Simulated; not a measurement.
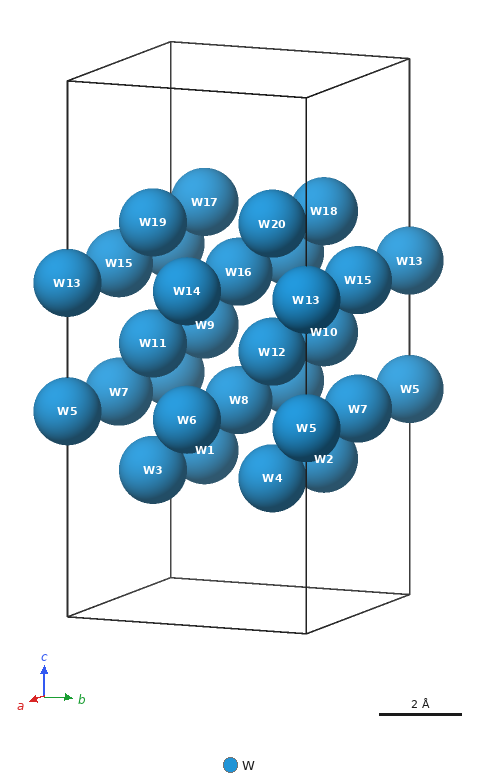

**Figure 1.** The structure as given in the input (spheres-only view of the cell of the calculation, with the vacuum cut short, seen slightly off an axis; atoms are numbered from 1 in the order of the input). An atom can appear more than once, as a periodic image.

# Single-point calculation of W (part 1 of 2)

System: W (slab, 20 atoms in the cell).
Method: DFT PBE, scalar-relativistic, plane waves, PAW, no spin polarisation.

The structure derives from an entry of the Crystallography Open Database. It belongs to a series of runs on one base structure; here: the slab alone at its places under the adsorbate. Figures and captions count atoms from 1; the log counts them from 0 in places.

**The input**
```yaml
crystal:
  lattice:
    - [6.3892, 0.0, 0.0]
    - [0.0, 6.3892, 0.0]
    - [0.0, 0.0, 28.5892001891]
  atoms:
    - { symbol: W, position: [0.25, 0.25, 0.349782433] }
    - { symbol: W, position: [0.25, 0.75, 0.349782433] }
    - { symbol: W, position: [0.75, 0.25, 0.349782433] }
    - { symbol: W, position: [0.75, 0.75, 0.349782433] }
    - { symbol: W, position: [0.0, 0.0, 0.405653187] }
    - { symbol: W, position: [0.0, 0.5, 0.405653187] }
    - { symbol: W, position: [0.5, 0.0, 0.405653187] }
    - { symbol: W, position: [0.5, 0.5, 0.405653187] }
    - { symbol: W, position: [0.25, 0.25, 0.459225216] }
    - { symbol: W, position: [0.25, 0.75, 0.4598528055] }
    - { symbol: W, position: [0.75, 0.25, 0.4598528055] }
    - { symbol: W, position: [0.75, 0.75, 0.4600496036] }
    - { symbol: W, position: [-0.0001172358, -0.0001172358, 0.5174265529] }
    - { symbol: W, position: [-0.0001172358, 0.5001172358, 0.5174265529] }
    - { symbol: W, position: [0.5001172358, -0.0001172358, 0.5174265529] }
    - { symbol: W, position: [0.5001172358, 0.5001172358, 0.5174265529] }
    - { symbol: W, position: [0.25, 0.25, 0.5659877744] }
    - { symbol: W, position: [0.25, 0.75, 0.5652088197] }
    - { symbol: W, position: [0.75, 0.25, 0.5652088197] }
    - { symbol: W, position: [0.75, 0.75, 0.5714635186] }
basis:
  ecutwfc: 600.0
  fft_grid_basis: typed
kpoints:
  mp_grid: { grid: [4, 4, 1] }
hamiltonian:
  xc: pbe
  pseudopotentials: { kind: paw }
scf:
  occupations: { method: gaussian, width: 0.1 }
output:
  forces: true
  eigenvalues: true
  write_density: true
  volumetric_format: npy
efield:
  axis: 3
  dipole_correction: true
  ramp_width: 0.04
```

Run on 4 threads of Intel Xeon (Granite Rapids), 160 GiB of memory available, shared host.

Command:
```bash
dft run input.yaml --threads 4 --pin off --max-ram 8847MiB --backend cpu --events-out ev --progress --plain --runs-dir out
```

**What the program printed**
```
Engine: dft, x86_64-unknown-linux-gnu
Pseudopotentials: kind: paw
Pseudopotential: W, paw, valence charge 14, recommended cutoff 420 eV (normal), W.paw
Functional definition: PBE
  parameter kappa = 0.804
  parameter beta = 0.06672455060314922
  exchange = pbe_x(kappa = kappa, mu = beta*pi^2/3)
  correlation = pbe_c(beta = beta)
Crystal: 20 atoms, lattice volume = 1167.065 Å³
Basis set: ecut = 600 eV, 38959 PW (Γ), exchange–correlation on 108×108×480 points (8 copies of the dense FFT grid, shifted against one another)
Bands: 168, of which v1, the nominal top of the filled ones, is band 140 counted from 1 (139 counted from 0)
Symmetry: 8 space group operations
Space group: P4mm (ITA 99), of the structure as read, at distance tolerance 1.1e-4 Å
k-points: 6 of 16
Non-local potential: W, projectors of the file, l = 0: 3, l = 1: 2, l = 2: 2, l = 3: 1
PAW form: soft (Blöchl's): semilocal exchange-correlation on the pseudo side does not see the compensation charge
PAW one-centre angular grid: W, 590 points (default); XC on 64 Gauss nodes
Initial density: superposition of atomic densities (neutral atoms: chi_scale 0, normalization atom), corrected by the library's trained network
Initial wavefunctions: pseudopotential atomic-orbital guess
Functional: x = pbe(κ = 0.804, μ = 0.2195149727645171), c = pbe(β = 0.06672455060314922)
SCF iter   1: F=—  HF=-207675.357017 eV  |F-HF|=—  |Δ(HF+E_count)|=         —  Δρ=5.70e-3  dr2=1.68e0  ethr=1.77e-3  p=0.012 e·Å  D=1.79e-3 V/Å  ΔV_dip=-0.05 eV  dr2_dipole=7.22e-2  V_vac-E_F(+/−)=4.34/4.39 eV  ⟨swp⟩=11.2  Hψ=5170  notcnv=0
efield: sawtooth ramp at fractional position 0.9406 (placed from the atoms, in the widest stretch of the axis that holds none; the zero of the levels goes with the place), width 0.0400; the density the first Hamiltonian is built on has a dipole p = 0.012 e·Å; the dipole correction subtracts the counter field D = 1.79e-3 V/Å, which shifts the + side's vacuum level by -0.05 eV against the − side's; the planar-averaged density in the ramp window peaks in size at 1.7e-6 e/Å³
preconditioner: auto → LDOS  [metal: Δε(μ)=0.013 eV  Ē_g=4.189 eV  σ=0.100 eV  W_gap=0.07  n_scr=174 (ndim 8)  ℏωp=11.9 eV  f_vac=0.641  D(μ)=26.70/eV (n_scr^D=158)  β→1.0]
SCF iter   2: F=—  HF=-207675.259020 eV  |F-HF|=—  |Δ(HF+E_count)|=   9.80e-2  Δρ=3.82e-3  dr2=4.28e-1  ethr=6.01e-4  p=0.043 e·Å  D=6.68e-3 V/Å  ΔV_dip=-0.19 eV  dr2_dipole=4.09e-4  V_vac-E_F(+/−)=4.13/4.32 eV  ⟨swp⟩=2.7  Hψ=1586  notcnv=0  defer=100
SCF iter   3: F=—  HF=-207675.221410 eV  |F-HF|=—  |Δ(HF+E_count)|=   3.76e-2  Δρ=1.11e-3  dr2=5.19e-2  ethr=1.53e-4  p=0.036 e·Å  D=5.58e-3 V/Å  ΔV_dip=-0.16 eV  dr2_dipole=2.14e-3  V_vac-E_F(+/−)=4.16/4.32 eV  ⟨swp⟩=2.0  Hψ=1318  notcnv=0  defer=100
SCF iter   4: F=—  HF=-207675.218931 eV  |F-HF|=—  |Δ(HF+E_count)|=   2.48e-3  Δρ=2.74e-4  dr2=3.47e-3  ethr=1.85e-5  p=0.037 e·Å  D=5.72e-3 V/Å  ΔV_dip=-0.16 eV  dr2_dipole=3.39e-4  V_vac-E_F(+/−)=4.14/4.30 eV  ⟨swp⟩=2.0  Hψ=1265  notcnv=0  defer=100
SCF iter   5: F=—  HF=-207675.218716 eV  |F-HF|=—  |Δ(HF+E_count)|=   2.15e-4  Δρ=1.00e-4  dr2=3.11e-4  ethr=1.24e-6  p=0.037 e·Å  D=5.73e-3 V/Å  ΔV_dip=-0.16 eV  dr2_dipole=3.42e-5  V_vac-E_F(+/−)=4.12/4.29 eV  ⟨swp⟩=2.8  Hψ=1437  notcnv=0  defer=100
SCF iter   6: F=—  HF=-207675.218745 eV  |F-HF|=—  |Δ(HF+E_count)|=   2.91e-5  Δρ=3.23e-5  dr2=5.95e-5  ethr=1.11e-7  p=0.036 e·Å  D=5.59e-3 V/Å  ΔV_dip=-0.16 eV  dr2_dipole=8.73e-6  V_vac-E_F(+/−)=4.12/4.28 eV  ⟨swp⟩=2.3  Hψ=1279  notcnv=0  defer=100
SCF iter   7: F=—  HF=-207675.219757 eV  |F-HF|=—  |Δ(HF+E_count)|=   1.01e-3  Δρ=1.15e-5  dr2=9.37e-6  ethr=2.13e-8  p=0.036 e·Å  D=5.52e-3 V/Å  ΔV_dip=-0.16 eV  dr2_dipole=1.24e-6  V_vac-E_F(+/−)=4.12/4.28 eV  ⟨swp⟩=2.0  Hψ=1253  notcnv=0  defer=85
SCF iter   8: F=—  HF=-207675.219758 eV  |F-HF|=—  |Δ(HF+E_count)|=   1.09e-6  Δρ=3.67e-6  dr2=5.10e-7  ethr=3.35e-9  p=0.035 e·Å  D=5.46e-3 V/Å  ΔV_dip=-0.16 eV  dr2_dipole=6.93e-8  V_vac-E_F(+/−)=4.12/4.28 eV  ⟨swp⟩=2.0  Hψ=1277  notcnv=0  defer=85
SCF iter   9: F=-207675.219758 eV  HF=-207675.219758 eV  |F-HF|=7.19e-9  |Δ(HF+E_count)|=   1.93e-7  Δρ=1.49e-6  dr2=5.76e-8  ethr=3.57e-11  p=0.035 e·Å  D=5.45e-3 V/Å  ΔV_dip=-0.16 eV  dr2_dipole=2.17e-9  V_vac-E_F(+/−)=4.12/4.28 eV  ⟨swp⟩=16.0  Hψ=5535  notcnv=0
SCF 1 converged in 9 iterations: F = -207675.219758 eV  dr2 = 5.76e-8
  greatest PAW one-centre occupation: 1.000 electrons in one spin orbital (limit 2), on the W atom at site 7 (counted from 0), in its partial waves of l = 0
```

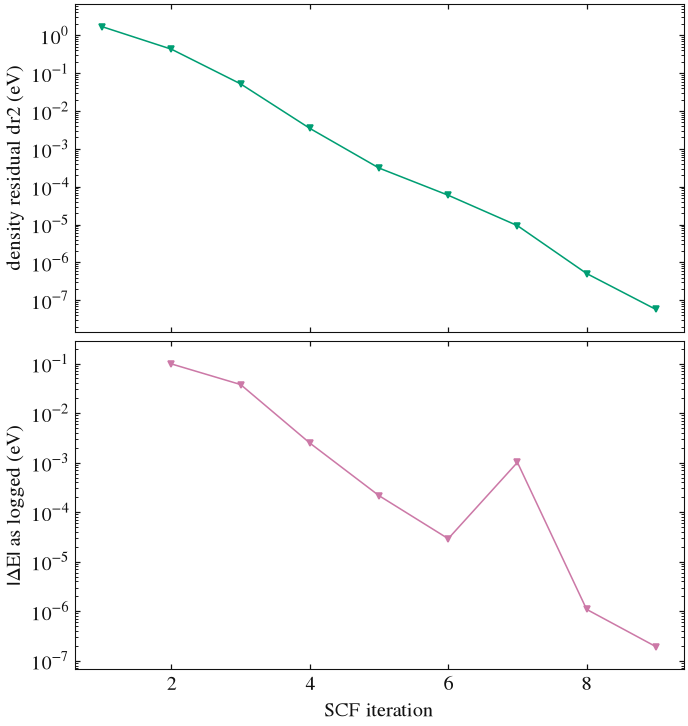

**Figure 2.** Convergence of the self-consistent field: density residual dr2 and size of the energy change against the SCF iteration. The residual falls at every step.

```
SCF converged after 9 iterations
Free energy (F): -207675.219758 eV
Harris-Foulkes:  -207675.219758 eV  (|F-HF|=7.19e-9)
Internal energy: -207675.082143 eV  (E = F + TS)
E sigma→0 (E₀):  -207675.150951 eV
Entropy (-TS):   -0.137615 eV (-6.881 meV/atom)
Fermi energy:    3.150064 eV
Dipole field:    D = 0.005476 V/Å  (p = 0.035316 e·Å, saw-weighted, corrected)
Work function:   Φ+ = 4.1231 eV   Φ− = 4.2796 eV
Levels:          The Fermi level and band energies are counted from a zero that moves with the ramp; work functions are not
--- Per-component energies (eV) ---
  E_band       = -6993.916567
  E_kinetic    = 8942.072638
  E_local      = -451560.046616  (includes V_loc(G=0)·N_el)
  E_nonlocal   = 31.237685
  E_hartree    = 221411.168304
  E_xc         = -5304.126461
  E_vxc        = -4730.067068  (∫ρ·V_xc dr)
  E_paw        = -171250.521649  (= ΣΔE_a)
  E_vpaw       = -2499.480924  (= ΣTr[D̂ρ^β])
  E_aug_tail   = -0.000456  (compensation charges beyond the density's cutoff)
  E_efield     = 0.000097  (sawtooth field / dipole correction)
  E_vefield    = 0.031230  (∫n·V_field dr)
  E_ewald      = 190055.134314
  E_smearing   = -0.137615  (= −TS)
  E_closure    = -0.000000  (closes the sum)
  Σ components = -207675.219758   (vs F -207675.219758, Δ=0.00e0)
--- Forces (eV/Å), atoms counted from 1 ---
  atom   1  W      0.00000000     0.00000000     1.55668659
  atom   2  W      0.00000000    -0.00000000     1.53899201
  atom   3  W      0.00000000     0.00000000     1.53899201
  atom   4  W      0.00000000     0.00000000     1.50510040
  atom   5  W     -0.02469208    -0.02469208    -1.55123785
  atom   6  W     -0.02469208     0.02469208    -1.55123785
  atom   7  W      0.02469208    -0.02469208    -1.55123785
  atom   8  W      0.02469208     0.02469208    -1.55123785
  atom   9  W      0.00000000    -0.00000000     0.21626764
  atom  10  W      0.00000000    -0.00000000     0.04919324
  atom  11  W      0.00000000    -0.00000000     0.04919324
  atom  12  W      0.00000000     0.00000000     0.07722892
  atom  13  W     -0.14994978    -0.14994978     0.13529546
  atom  14  W     -0.14994978     0.14994978     0.13529546
  atom  15  W      0.14994978    -0.14994978     0.13529546
  atom  16  W      0.14994978     0.14994978     0.13529546
  atom  17  W     -0.00000000    -0.00000000    -0.23306813
  atom  18  W      0.00000000     0.00000000     0.45921028
  atom  19  W      0.00000000    -0.00000000     0.45921028
  atom  20  W     -0.00000000     0.00000000    -1.55352860
  max |Σ_I F_I| component: 2.92e-4 eV/Å
--- Band table (eV; the first three rows and the last of 6) ---
  k-point 0: bands = ["-70.9152", "-70.8857", "-70.8763", "-70.8620", "-70.8349", "-70.8190", "-70.8124", "-70.8077", "-70.7922", "-70.7059", "-70.6776", "-70.6776", "-70.6696", "-70.6542", "-70.6437", "-70.6437", "-70.6355", "-70.6290", "-70.5788", "-70.5354", "-35.6894", "-35.6717", "-35.6610", "-35.6610", "-35.5948", "-35.5948", "-35.4279", "-35.4233", "-35.3984", "-35.3984", "-35.3508", "-35.3228", "-35.3228", "-35.2737", "-35.2737", "-35.2729", "-35.2162", "-35.2048", "-35.1223", "-35.1223",
      "-35.1099", "-35.1099", "-35.0993", "-35.0993", "-35.0979", "-35.0565", "-35.0365", "-35.0274", "-35.0274", "-34.9665", "-34.9216", "-34.9205", "-34.9205", "-34.8652", "-34.8652", "-34.8630", "-34.8601", "-34.8438", "-34.8422", "-34.8152", "-34.8031", "-34.7770", "-34.7770", "-34.7573", "-34.7081", "-34.6771", "-34.6771", "-34.6123", "-34.6123", "-34.5948", "-34.5832", "-34.5832", "-34.5622", "-34.5361", "-34.5130", "-34.5130", "-34.4285", "-34.4285", "-34.4014", "-34.4014",
      "-5.5891", "-3.7449", "-2.6189", "-2.6189", "-2.5455", "-2.5163", "-2.2990", "-2.1457", "-2.0869", "-1.9731", "-1.9425", "-1.9425", "-1.4858", "-1.1070", "-1.1021", "-1.0446", "-1.0292", "-0.9921", "-0.7752", "-0.7127", "-0.1680", "-0.1680", "-0.0949", "0.0791", "0.0791", "0.2344", "0.2546", "0.2546", "0.2929", "0.5610", "0.5610", "0.7656", "0.8351", "0.8685", "0.9039", "0.9488", "0.9488", "1.3393", "1.3393", "1.7103",
      "1.7726", "1.7943", "1.7971", "2.0813", "2.0813", "2.1006", "2.1006", "2.1685", "2.1685", "2.2221", "2.4865", "2.4865", "2.8175", "2.8981", "2.8981", "2.9546", "3.1218", "3.1558", "3.1625", "3.1941", "3.1941", "3.1960", "3.3882", "3.3882", "4.1181", "4.1866", "4.3786", "4.3786", "4.6475", "4.6568", "4.6568", "4.7151", "4.7151", "4.7833", "4.8141", "4.8141", "4.8210", "4.8570", "4.8791", "4.9133",
      "4.9133", "4.9870", "5.3208", "5.3219", "5.4188", "5.4188", "5.5571", "5.7283"]
```

The PBE single point behind this (20 atoms in its input) needed 28 s (wall time) on 4 threads of Intel Xeon 6975P-C (Granite Rapids). The machine was shared with other jobs. The program was a development build.
